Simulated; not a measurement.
# Run report: CH5ClSi2 (charge +4), single-point calculation

The run: single-point calculation of CH5ClSi2, charge +4. Method and program: RKS RPBE/pcseg-2.

Some settings of this run were made unusual or wrong on purpose. The geometry comes from this level: PBE0-D4/def2-TZVP.

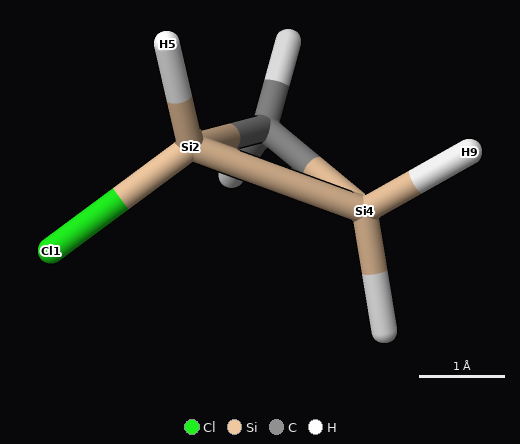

**Figure 1.** The input geometry (stick view, seen at a tilt; atoms are numbered from 1 in the order of the input). Bond lengths as drawn: Cl–Si 2.05 Å, C–H 1.09 Å, C–Si 1.88 to 1.91 Å, H–Si 1.48 Å and Si–Si 2.24 Å.

## Input
```yaml
crystal:
  periodic: [false, false, false]
  atoms:
    - {symbol: Cl, position_ang: [-0.980948, -0.129348, -2.673052]}
    - {symbol: Si, position_ang: [-0.561216, 0.652069, -0.823589]}
    - {symbol: C, position_ang: [1.004819, 0.030968, 0.003527]}
    - {symbol: Si, position_ang: [-0.476947, -0.616149, 1.023606]}
    - {symbol: H, position_ang: [-0.790309, 2.113227, -0.831510]}
    - {symbol: H, position_ang: [1.662653, 0.769806, 0.457904]}
    - {symbol: H, position_ang: [1.574951, -0.733152, -0.522742]}
    - {symbol: H, position_ang: [-0.693134, -2.079979, 0.964814]}
    - {symbol: H, position_ang: [-0.651371, -0.053743, 2.383943]}
basis:
  gaussian: {orbitals: pcseg-2}
total_charge: 4
hamiltonian: {xc: {name: RPBE}}
```

Run on 2 threads of Arm Neoverse V2, 23 GiB of memory available, shared host.

Run as:
```bash
dft run in.yaml --threads 2 --pin off --events-out ev --progress --plain --max-ram 4352MiB
```

## The program's output
```
Functional definition: RPBE
  name "RPBE"
  cite "Hammer, Hansen & Nørskov, Phys. Rev. B 59, 7413 (1999) doi:10.1103/PhysRevB.59.7413"
  cite "Perdew, Burke & Ernzerhof, Phys. Rev. Lett. 77, 3865 (1996) doi:10.1103/PhysRevLett.77.3865"
  parameter kappa = 0.804
  parameter beta = 0.06672455060314922
  exchange = rpbe_x(kappa = kappa, mu = beta*pi^2/3)
  correlation = pbe_c(beta = beta)
1206 factors; their error is unknown
mean field evaluation 1: about -29262.7156 eV, gradient 1.4e2 eV
mean field evaluation 2: about -28789.0539 eV, gradient 3.2e2 eV
mean field evaluation 4: about -29202.2132 eV, gradient 1.6e2 eV
mean field evaluation 8: about -29318.9470 eV, gradient 3.4e1 eV
mean field evaluation 16: about -29322.7088 eV, gradient 1.1e0 eV
mean field evaluation 32: about -29322.6984 eV, gradient 8.2e-5 eV
mean field evaluation 64: about -29322.6563 eV, gradient 8.2e-1 eV
mean field -29322.69844097 eV, -1077.5892920669 hartree, gradient 1.6e-5 eV, S^2 0.000000; 6 other end points of the search recorded, 0 dependent functions left out
reference -29322.69848517 eV, -1077.5892936910 hartree; 26, 26 occupied and 176, 176 virtual orbitals, 1206 factors
Total energy: -29322.69848517 eV, -1077.5892936910 hartree
```

## What the run reported

- outcome: converged
- total energy: −29322.6985 eV
- SCF solution under orbital rotations: stable
- wall time: 8.5 s (CPU time 16 s)
- peak memory: 0.29 GiB

A setting was made wrong on purpose: charge. The program still converged; that alone doesn't make its numbers results for the intended system.
